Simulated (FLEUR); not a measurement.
**Energy of V along an even scaling of the cell**

System: V (P6₃/mmc, 2 atoms in the cell).
Method: Kohn-Sham DFT of a periodic cell, LDA, all-electron, spin-polarised (FLEUR MaX-R8.1 (later development tree)).

The 5 runs differ only in the geometry, by an even scaling of the cell at fixed fractional positions. The structure derives from a Materials Project entry.

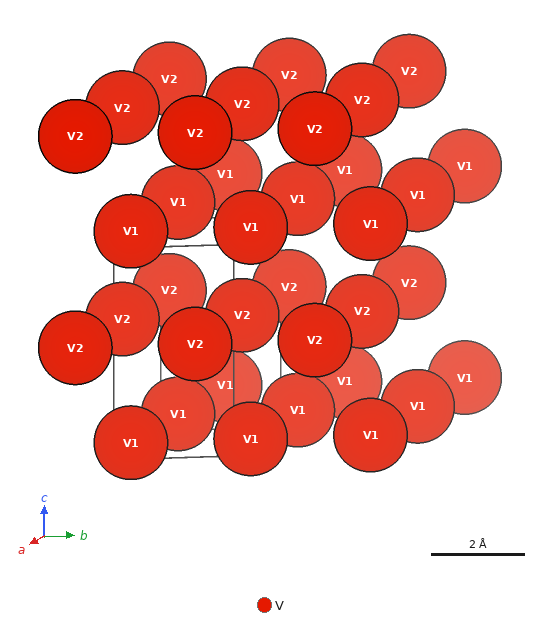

Figure 1. The structure of run 3 (spheres-only view of the cell of the calculation, repeated 3 × 3 × 2, seen slightly off an axis; atoms are numbered from 1 in the order of the input). An atom can appear more than once, as a periodic image.

## Input of run 3
```
<?xml version="1.0" encoding="UTF-8" standalone="no"?>
<fleurInput fleurInputVersion="0.39">
   <comment>
      V                                                                                                   
   </comment>
   <calculationSetup>
      <cutoffs Kmax="4.43" Gmax="13.7" GmaxXC="13.7" numbands="0"/>
      <scfLoop itmax="60" minDistance="0.00001" maxIterBroyd="15" imix="Anderson" alpha="0.05" precondParam="0.0" spinf="2.0" sdNocoIR="T"/>
      <coreElectrons ctail="T" frcor="F" kcrel="0" coretail_lmax="0"/>
      <xcFunctional name="vwn" relativisticCorrections="F"/>
      <magnetism jspins="2"/>
      <soc l_soc="F" theta="0.0" phi="0.0" spav="F"/>
      <expertModes spex="0" secvar="F"/>
      <geometryOptimization l_f="F" forcealpha="1.0" forcemix="BFGS" epsdisp="0.00001" epsforce="0.00001"/>
      <ldaU l_linMix="F" mixParam="0.05" spinf="1.0"/>
   </calculationSetup>
   <cell>
      <bzIntegration valenceElectrons="26.0" mode="hist" fermiSmearingEnergy="0.00183747">
         <kPointListSelection listName="default-1"/>
         <!-- k-points included here -->
         <xi:include xmlns:xi="http://www.w3.org/2001/XInclude" href="kpts.xml"> </xi:include>
      </bzIntegration>
      <!-- symmetry operations included here -->
      <xi:include xmlns:xi="http://www.w3.org/2001/XInclude" href="sym.xml"> </xi:include>
      <bulkLattice scale="1.0000000000">
         <bravaisMatrix>
            <row-1>    4.9214026020139050     0.0000000000000000     0.0000000000000000</row-1>
            <row-2>   -2.4607013009124663     4.2620596754735596     0.0000000000000000</row-2>
            <row-3>    0.0000000000000000     0.0000000000000000     8.9258114344636645</row-3>
         </bravaisMatrix>
      </bulkLattice>
   </cell>
   <atomSpecies>
      <species name="Vanadium (2.000" element="V" atomicNumber="23">
         <mtSphere radius="2.21" gridPoints="753" logIncrement="0.016"/>
         <atomicCutoffs lmax="9" lnonsphr="9"/>
         <electronConfig flipSpins="F">
            <coreConfig>(1s1/2) (2s1/2) (2p1/2) (2p3/2)</coreConfig>
            <valenceConfig>(3s1/2) (3p1/2) (3p3/2) (4s1/2) (3d3/2) (3d5/2)</valenceConfig>
            <stateOccupation state="(3d3/2)" spinUp="0.7" spinDown="0.5"/>
            <stateOccupation state="(3d5/2)" spinUp="1.8" spinDown="0.0"/>
         </electronConfig>
         <energyParameters s="4" p="4" d="3" f="4"/>
         <lo type="SCLO" l="0" n="3" eDeriv="0"/>
         <lo type="SCLO" l="1" n="3" eDeriv="0"/>
         <lo type="SCLO" l="1" n="3" eDeriv="1"/>
         <lo type="SCLO" l="2" n="3" eDeriv="2"/>
         <lo type="SCLO" l="3" n="4" eDeriv="2"/>
      </species>
   </atomSpecies>
   <atomGroups>
      <atomGroup species="Vanadium (2.000">
         <relPos label="                   1">1.000/3.000 -1.000/3.000 1.000/4.000</relPos>
         <relPos label="                   2">-1.000/3.000 1.000/3.000 -1.000/4.000</relPos>
         <force calculate="T" relaxXYZ="TTT"/>
      </atomGroup>
   </atomGroups>
   <output dos="F" band="F" slice="F">
      <checks vchk="F" cdinf="F"/>
      <bandDOS minEnergy="-.5*Htr" maxEnergy="0.5*Htr" sigma="0.015" storeEVData="T"/>
      <vacuumDOS vacdos="F" integ="F" star="F" nstars="0" locx1="0.0" locy1="0.0" locx2="0.0" locy2="0.0" nstm="0" tworkf="0.0"/>
      <unfoldingBand unfoldBand="F" supercellX="1" supercellY="1" supercellZ="1"/>
      <plotting iplot="0" polar="F">
         <plot TwoD="T" vec1="  1.0  0.0  0.0" vec2="  0.0  1.0  0.0" vec3="  0.0  0.0  1.0" zero="  0.0  0.0  0.0" file="plot"/>
      </plotting>
      <chargeDensitySlicing numkpt="0" minEigenval="0.0" maxEigenval="0.0" nnne="0" pallst="F"/>
      <specialOutput eonly="F"/>
      <moessbauerParams electricFieldGradient="T" isomerShift="T" coreHyperfine="T" valenceHyperfine="T"/>
      <magneticCircularDichroism mcd="F" energyLo="-10.0" energyUp="0.0"/>
   </output>
  <!-- We include the file relax.xml here to enable relaxations (see documentation) -->
  <xi:include xmlns:xi="http://www.w3.org/2001/XInclude" href="relax.xml"> <xi:fallback/> </xi:include>
</fleurInput>
```

Command:
```bash
inpgen -f crystal.txt -profile fastHighL; fleur_MPI
```

Lattice vectors (Å) and fractional positions of run 3:
```
   2.604294    0.000000    0.000000
  -1.302147    2.255385    0.000000
   0.000000    0.000000    4.723336
V   0.333333  0.666667  0.250000
V   0.666667  0.333333  0.750000
```

Run 2 has the same physical settings and fractional positions; its lattice vectors (Å) are:
```
   2.569097    0.000000    0.000000
  -1.284548    2.224903    0.000000
   0.000000    0.000000    4.659499
```

## Results, with one run withheld

```csv
run,volume per atom (Å³),"free energy per atom, from the lowest run given (meV)"
1,13.039,0.00
2,13.317,?
3,13.872,41.93
4,14.427,96.62
5,14.704,130.43
```

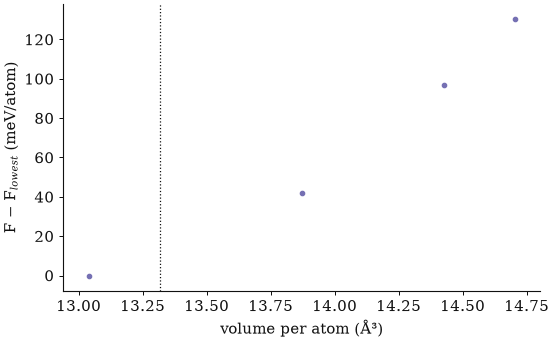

Figure 2. Free energy per atom of the runs given; the dotted line marks run 2.

What should run 2 give?

A quadratic polynomial in V^(−2/3) (the Birch–Murnaghan form), fitted to the 4 runs given, misses them by at most 0.03 meV per atom. With x = V^(−2/3) − 0.17227 Å⁻², it reads F = 51.594 − 10811 x + 5.5216e+05 x² (meV per atom). At run 2 it gives 7.82 meV per atom, and the run itself gives 7.83. The fit has no minimum inside this range.

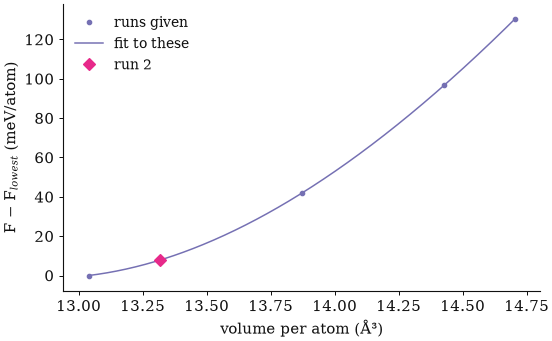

Figure 3. The fit and the withheld run.

## Output (run 2)
```
Welcome to FLEUR        (www.flapw.de)
      MaX-Release 8.1          (www.max-centre.eu)

 ========== k-point set info ==========
 Selected k-point list: default-1
 k-point list type: mesh
 12 x 12 x 6
 Number of k points: 76

 ------------Calculation Setup---------------------------
 Number of MPI-tasks      :            1
 Number of PE/node        :            1
 Number of OMP-threads    :            1
 Most efficient MPI parallelization for:
           1           2           4          19          38          76
 Additional eigenvalue parallelization possible
 Number of basis functions:          346
 Approximate size of matrices (H+S) per k-point:         0.002 GB
 --------------------------------------------------------

 Iteration:     1   Distance:      25.19901363 me/bohr^3

 Iteration:     2   Distance:      24.06764243 me/bohr^3

 Iteration:     3   Distance:      11.88494808 me/bohr^3

 Iteration:     4   Distance:      12.76528549 me/bohr^3

 Iteration:     5   Distance:       5.70705896 me/bohr^3

 Iteration:     6   Distance:       6.10855231 me/bohr^3

 Iteration:     7   Distance:       3.59544609 me/bohr^3

 Iteration:     8   Distance:       3.70145121 me/bohr^3

 Iteration:     9   Distance:       1.08066170 me/bohr^3

 Iteration:    10   Distance:       0.75521937 me/bohr^3

 Iteration:    11   Distance:       0.44913261 me/bohr^3

 Iteration:    12   Distance:       0.45501325 me/bohr^3

 Iteration:    13   Distance:       0.18673453 me/bohr^3

 Iteration:    14   Distance:       0.18481231 me/bohr^3

 Iteration:    15   Distance:       0.03456466 me/bohr^3

 Iteration:    16   Distance:       0.03359690 me/bohr^3

 Iteration:    17   Distance:       0.00889316 me/bohr^3

 Iteration:    18   Distance:       0.00320078 me/bohr^3

 Iteration:    19   Distance:       0.00153457 me/bohr^3

 Iteration:    20   Distance:       0.00176929 me/bohr^3

 Iteration:    21   Distance:       0.00024179 me/bohr^3

 Iteration:    22   Distance:       0.00008840 me/bohr^3

 Iteration:    23   Distance:       0.00001834 me/bohr^3

 Iteration:    24   Distance:       0.00000529 me/bohr^3

 ********************************************************************
 Run finished successfully
 Stop message:
   all done
 ********************************************************************
```

Timing: 5 timed runs behind this (LDA equation of state; inputs of 2 atoms) took 2.9 to 3.9 min of wall time each (median 3.6 min), on one thread of Arm Neoverse N1. The hosts were shared with other jobs, which can slow a run.
